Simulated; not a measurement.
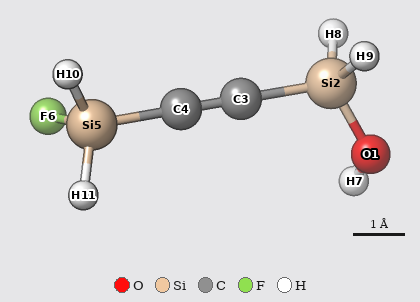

The starting structure (ball-and-stick view, seen at a tilt; atoms are numbered from 1 in the order of the input). Bond lengths as drawn: C–C 1.22 Å, C–Si 1.82 to 1.83 Å, F–Si 1.60 Å, H–O 0.96 Å, H–Si 1.48 Å and O–Si 1.64 Å.

Molecular dynamics, with input and output: C2H5FOSi2 (part 1 of 2)

- system: C2H5FOSi2, SMILES O[SiH2]C#C[SiH2]F
- method: UKS revPBE/def2-SVP

The geometry comes from this level: PBE0-D4/def2-TZVP. Figures and captions count atoms from 1; the log counts them from 0 in places.

The input
```yaml
crystal:
  periodic: [false, false, false]
  atoms:
    - {symbol: O, position_ang: [-0.407200, -3.054829, 0.137251]}
    - {symbol: Si, position_ang: [0.659288, -2.024935, -0.562555]}
    - {symbol: C, position_ang: [0.284328, -0.281829, -0.130904]}
    - {symbol: C, position_ang: [0.020680, 0.873480, 0.137509]}
    - {symbol: Si, position_ang: [-0.341928, 2.599076, 0.583184]}
    - {symbol: F, position_ang: [-1.298743, 3.236439, -0.523483]}
    - {symbol: H, position_ang: [-1.340407, -2.932099, -0.042247]}
    - {symbol: H, position_ang: [0.633096, -2.108650, -2.043921]}
    - {symbol: H, position_ang: [1.990102, -2.381506, -0.030541]}
    - {symbol: H, position_ang: [0.914237, 3.378120, 0.614930]}
    - {symbol: H, position_ang: [-1.048152, 2.639732, 1.881580]}
basis:
  gaussian: {orbitals: def2-SVP}
magnetization: {spin_polarized: true, initial_magnetization: 0}
hamiltonian: {xc: {name: revPBE}}
md: {timestep: 0.5 fs, n_steps: 20, ensemble: nvt_langevin, temperature: 500, initial_velocities: maxwell_boltzmann, friction: 0.01, seed: 349}
```

Machine: 4 threads of Arm Neoverse V1, 23 GiB of memory available, shared host.

Launch command:
```bash
dft run in.yaml --threads 4 --pin off --events-out ev --progress --plain --max-ram 10444MiB
```

The program's output
```
Functional definition: revPBE
  name "revPBE"
  cite "Zhang & Yang, Phys. Rev. Lett. 80, 890 (1998) doi:10.1103/PhysRevLett.80.890"
  cite "Perdew, Burke & Ernzerhof, Phys. Rev. Lett. 77, 3865 (1996) doi:10.1103/PhysRevLett.77.3865"
  parameter kappa = 1.245
  parameter beta = 0.06672455060314922
  exchange = pbe_x(kappa = kappa, mu = beta*pi^2/3)
  correlation = pbe_c(beta = beta)
1289 factors; their error is unknown
mean field evaluation 1: about -22649.5467 eV, gradient 4.9e1 eV
mean field evaluation 2: about -22624.3172 eV, gradient 9.2e1 eV
mean field evaluation 4: about -22659.3601 eV, gradient 8.9e0 eV
mean field evaluation 8: about -22659.7500 eV, gradient 2.2e-1 eV
mean field evaluation 16: about -22659.6662 eV, gradient 3.2e-5 eV
mean field -22659.66623648 eV, -832.7273749173 hartree, gradient 3.2e-5 eV, S^2 0.000000; 0 other end points of the search recorded, 0 dependent functions left out
the calculation of the forces begins
reference -22659.66628881 eV, -832.7273768402 hartree; 31, 31 occupied and 86, 86 virtual orbitals, 1289 factors
md step     0: t =     0.00 fs  T =   454.5 K  F+E_penalty+E_count = -22659.66623648 eV  E_kin = 0.646300 eV  (30 SCF iters)
these checks for a lower state are left out or cut short: starts, cluster_reference, orbital_swaps, neighbouring_geometries, increment
1289 factors; their error is unknown
mean field -22659.64733024 eV, -832.7266801258 hartree, gradient 2.0e-5 eV, S^2 0.000000; 0 other end points of the search recorded, 0 dependent functions left out
[... from here on the field's lines of each further geometry are left out, up to the last ...]
md step     1: t =     0.50 fs  T =   429.1 K  F+E_penalty+E_count = -22659.64733024 eV  E_kin = 0.610102 eV  (32 SCF iters)
md step     2: t =     1.00 fs  T =   428.2 K  F+E_penalty+E_count = -22659.62424933 eV  E_kin = 0.608871 eV  (32 SCF iters)
md step     3: t =     1.50 fs  T =   399.9 K  F+E_penalty+E_count = -22659.60347955 eV  E_kin = 0.568589 eV  (32 SCF iters)
md step     4: t =     2.00 fs  T =   383.1 K  F+E_penalty+E_count = -22659.58746610 eV  E_kin = 0.544736 eV  (32 SCF iters)
md step     5: t =     2.50 fs  T =   371.9 K  F+E_penalty+E_count = -22659.57573658 eV  E_kin = 0.528722 eV  (32 SCF iters)
md step     6: t =     3.00 fs  T =   390.0 K  F+E_penalty+E_count = -22659.56771373 eV  E_kin = 0.554533 eV  (32 SCF iters)
md step     7: t =     3.50 fs  T =   367.9 K  F+E_penalty+E_count = -22659.55949892 eV  E_kin = 0.523124 eV  (32 SCF iters)
md step     8: t =     4.00 fs  T =   365.5 K  F+E_penalty+E_count = -22659.54490489 eV  E_kin = 0.519715 eV  (32 SCF iters)
md step     9: t =     4.50 fs  T =   401.9 K  F+E_penalty+E_count = -22659.52009016 eV  E_kin = 0.571382 eV  (32 SCF iters)
md step    10: t =     5.00 fs  T =   382.9 K  F+E_penalty+E_count = -22659.48943990 eV  E_kin = 0.544383 eV  (32 SCF iters)
md step    11: t =     5.50 fs  T =   373.5 K  F+E_penalty+E_count = -22659.45782762 eV  E_kin = 0.531104 eV  (32 SCF iters)
md step    12: t =     6.00 fs  T =   356.4 K  F+E_penalty+E_count = -22659.42570866 eV  E_kin = 0.506821 eV  (32 SCF iters)
md step    13: t =     6.50 fs  T =   347.0 K  F+E_penalty+E_count = -22659.40049759 eV  E_kin = 0.493414 eV  (33 SCF iters)
md step    14: t =     7.00 fs  T =   329.8 K  F+E_penalty+E_count = -22659.38934102 eV  E_kin = 0.468881 eV  (33 SCF iters)
md step    15: t =     7.50 fs  T =   334.2 K  F+E_penalty+E_count = -22659.39080462 eV  E_kin = 0.475235 eV  (34 SCF iters)
md step    16: t =     8.00 fs  T =   313.7 K  F+E_penalty+E_count = -22659.39223940 eV  E_kin = 0.446003 eV  (34 SCF iters)
md step    17: t =     8.50 fs  T =   344.6 K  F+E_penalty+E_count = -22659.38437108 eV  E_kin = 0.490042 eV  (34 SCF iters)
md step    18: t =     9.00 fs  T =   327.4 K  F+E_penalty+E_count = -22659.36201511 eV  E_kin = 0.465582 eV  (33 SCF iters)
md step    19: t =     9.50 fs  T =   294.4 K  F+E_penalty+E_count = -22659.32963212 eV  E_kin = 0.418533 eV  (34 SCF iters)
the calculation of the forces begins
reference -22659.30341439 eV, -832.7140414513 hartree; 31, 31 occupied and 86, 86 virtual orbitals, 1289 factors
1289 factors; their error is unknown
mean field evaluation 192: about -22659.3034 eV, gradient 6.3e-3 eV
mean field -22659.30336299 eV, -832.7140395623 hartree, gradient 9.7e-6 eV, S^2 0.000000; 1 other end points of the search recorded, 0 dependent functions left out
the calculation of the forces begins
reference -22659.30341439 eV, -832.7140414513 hartree; 31, 31 occupied and 86, 86 virtual orbitals, 1289 factors
md step    20: t =    10.00 fs  T =   272.1 K  F+E_penalty+E_count = -22659.30336299 eV  E_kin = 0.386923 eV  (32 SCF iters)
```

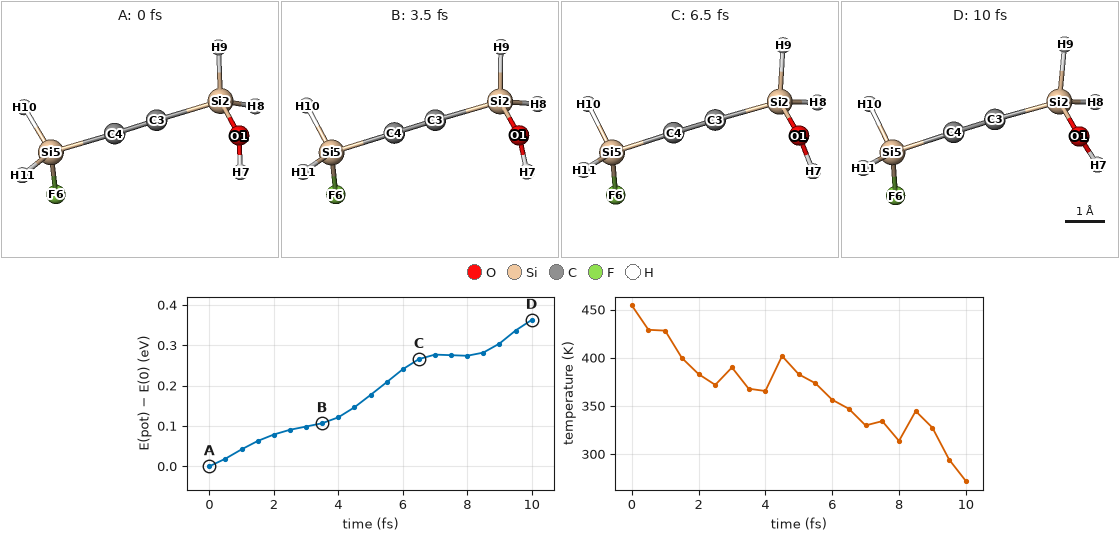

Frames of the molecular dynamics (ball-and-stick, seen at a tilt) above the curves, on which the letters mark them. The trajectory kept here has 21 frames over 10 fs. The temperature starts at 455 K, ranges from 272 to 455 K and averages 334 K over the second half. The potential energy ends 0.363 eV above its first value. After an unweighted best fit of the last frame on the first, the root-mean-square displacement is 0.17 Å, and H7 has moved furthest (0.38 Å).

```
Total energy: -22659.30341439 eV, -832.7140414513 hartree
Atom 0 at    -0.439913    -3.066603     0.155511 Å, force     1.631758     0.266705     1.343296 eV/Å
Atom 1 at     0.644059    -1.999925    -0.540382 Å, force     1.763444    -0.830791    -0.444805 eV/Å
Atom 2 at     0.301071    -0.277736    -0.055509 Å, force    -0.026092     1.023623    -0.202247 eV/Å
Atom 3 at     0.071721     0.939958     0.084120 Å, force     0.221498    -3.290138    -0.464709 eV/Å
Atom 4 at    -0.340458     2.548403     0.590180 Å, force     0.209565     2.439122     0.907214 eV/Å
Atom 5 at    -1.311002     3.264216    -0.542024 Å, force    -0.049311    -0.068366     0.505537 eV/Å
Atom 6 at    -1.146158    -3.212545    -0.431022 Å, force    -2.171034    -0.583706    -1.382427 eV/Å
Atom 7 at     0.752289    -2.100424    -2.054607 Å, force    -0.506368     0.147470     0.146175 eV/Å
Atom 8 at     2.071244    -2.469388    -0.182731 Å, force    -0.653356     0.407741     0.294308 eV/Å
Atom 9 at     1.003821     3.240486     0.579063 Å, force    -0.290838     0.302443     0.082392 eV/Å
Atom 10 at    -0.881946     2.504478     2.033591 Å, force    -0.129265     0.185898    -0.784734 eV/Å
Dipole moment:    -0.123263    -0.168871    -0.038476 e Å
```

Trajectory as extended XYZ (Å, eV, eV/Å), 19 of the 21 frames kept, from step=0 to step=20
```
11
Properties=species:S:1:pos:R:3:forces:R:3 step=0 time_fs=0.0 energy=-22659.66624 temperature=454.5
O    -0.4072   -3.0548    0.1373   -0.1678  -0.9888   0.7420
Si    0.6593   -2.0249   -0.5626    0.5460   0.4573  -0.4218
C     0.2843   -0.2818   -0.1309    0.4873  -1.8880  -0.4797
C     0.0207    0.8735    0.1375   -0.4105   1.8911   0.5011
Si   -0.3419    2.5991    0.5832    0.7337  -0.3900   0.9039
F    -1.2987    3.2364   -0.5235   -1.0603   0.7288  -1.2128
H    -1.3404   -2.9321   -0.0422   -0.6848   0.0955  -0.1388
H     0.6331   -2.1086   -2.0439    0.0422  -0.0143  -0.4114
H     1.9901   -2.3815   -0.0305    0.3320  -0.0899   0.1177
H     0.9142    3.3781    0.6149    0.3405   0.1923   0.0386
H    -1.0482    2.6397    1.8816   -0.1584   0.0060   0.3613
11
Properties=species:S:1:pos:R:3:forces:R:3 step=1 time_fs=0.5 energy=-22659.64733 temperature=429.1
O    -0.4065   -3.0546    0.1370    0.1200  -1.0456   0.8361
Si    0.6570   -2.0243   -0.5609    0.5984   0.5633  -0.6945
C     0.2837   -0.2769   -0.1259    0.6298  -2.5540  -0.6460
C     0.0241    0.8757    0.1331   -0.5503   2.3712   0.6105
Si   -0.3424    2.5962    0.5829    0.7895  -0.3262   0.8710
F    -1.2984    3.2375   -0.5238   -1.0516   0.7141  -1.1507
H    -1.3319   -2.9487   -0.0590   -1.0329   0.1159  -0.2135
H     0.6413   -2.1124   -2.0567    0.0095   0.0177  -0.1570
H     1.9893   -2.3843   -0.0402    0.3569  -0.0879   0.1557
H     0.9192    3.3680    0.6099    0.3180   0.2092   0.0427
H    -1.0340    2.6296    1.8892   -0.1873   0.0222   0.3456
11
Properties=species:S:1:pos:R:3:forces:R:3 step=2 time_fs=1.0 energy=-22659.62425 temperature=428.2
O    -0.4058   -3.0546    0.1367    0.2870  -1.0808   0.9173
Si    0.6548   -2.0238   -0.5593    0.6645   0.6527  -0.9470
C     0.2834   -0.2725   -0.1212    0.7498  -3.1290  -0.7854
C     0.0278    0.8782    0.1288   -0.6704   2.7696   0.6954
Si   -0.3428    2.5933    0.5829    0.8469  -0.2387   0.8510
F    -1.2980    3.2388   -0.5241   -1.0336   0.6947  -1.0818
H    -1.3250   -2.9651   -0.0765   -1.2578   0.1143  -0.2747
H     0.6503   -2.1173   -2.0691   -0.0266   0.0510   0.0775
H     1.9892   -2.3872   -0.0499    0.3715  -0.0832   0.1908
H     0.9260    3.3582    0.6045    0.2684   0.2121   0.0491
H    -1.0218    2.6197    1.8972   -0.1997   0.0374   0.3077
11
Properties=species:S:1:pos:R:3:forces:R:3 step=3 time_fs=1.5 energy=-22659.60348 temperature=399.9
O    -0.4053   -3.0545    0.1371    0.2551  -1.0873   0.9511
Si    0.6529   -2.0232   -0.5577    0.7439   0.7094  -1.1704
C     0.2833   -0.2691   -0.1164    0.8389  -3.5636  -0.8886
C     0.0315    0.8809    0.1244   -0.7605   3.0406   0.7467
Si   -0.3433    2.5904    0.5830    0.8983  -0.1332   0.8338
F    -1.2978    3.2402   -0.5246   -1.0046   0.6702  -1.0054
H    -1.3210   -2.9809   -0.0955   -1.2733   0.0912  -0.2954
H     0.6603   -2.1225   -2.0812   -0.0665   0.0843   0.2925
H     1.9900   -2.3914   -0.0593    0.3682  -0.0719   0.2195
H     0.9333    3.3483    0.6007    0.2081   0.2099   0.0538
H    -1.0107    2.6105    1.9053   -0.2077   0.0504   0.2623
11
Properties=species:S:1:pos:R:3:forces:R:3 step=4 time_fs=2.0 energy=-22659.58747 temperature=383.1
O    -0.4052   -3.0543    0.1379    0.0541  -1.0741   0.9293
Si    0.6512   -2.0223   -0.5560    0.8336   0.7279  -1.3514
C     0.2834   -0.2665   -0.1117    0.8904  -3.8176  -0.9485
C     0.0348    0.8841    0.1204   -0.8109   3.1392   0.7559
Si   -0.3439    2.5874    0.5831    0.9457  -0.0130   0.8245
F    -1.2976    3.2414   -0.5252   -0.9741   0.6452  -0.9284
H    -1.3197   -2.9957   -0.1154   -1.1029   0.0596  -0.2686
H     0.6700   -2.1273   -2.0920   -0.1064   0.1155   0.4773
H     1.9922   -2.3962   -0.0682    0.3398  -0.0533   0.2385
H     0.9402    3.3387    0.5982    0.1490   0.2081   0.0555
H    -0.9991    2.6017    1.9136   -0.2184   0.0625   0.2158
11
Properties=species:S:1:pos:R:3:forces:R:3 step=6 time_fs=3.0 energy=-22659.56771 temperature=390.0
O    -0.4055   -3.0543    0.1399   -0.7745  -1.0520   0.7227
Si    0.6480   -2.0203   -0.5527    1.0575   0.6875  -1.6350
C     0.2840   -0.2644   -0.1028    0.8552  -3.6595  -0.9251
C     0.0410    0.8922    0.1146   -0.7646   2.6729   0.6329
Si   -0.3451    2.5810    0.5837    1.0005   0.2811   0.8352
F    -1.2971    3.2433   -0.5266   -0.9154   0.5937  -0.7794
H    -1.3229   -3.0240   -0.1600   -0.3247   0.0040  -0.0534
H     0.6875   -2.1348   -2.1100   -0.1834   0.1702   0.7659
H     1.9990   -2.4078   -0.0857    0.2334   0.0010   0.2585
H     0.9524    3.3203    0.5923    0.0474   0.2126   0.0644
H    -0.9778    2.5838    1.9302   -0.2315   0.0884   0.1133
```
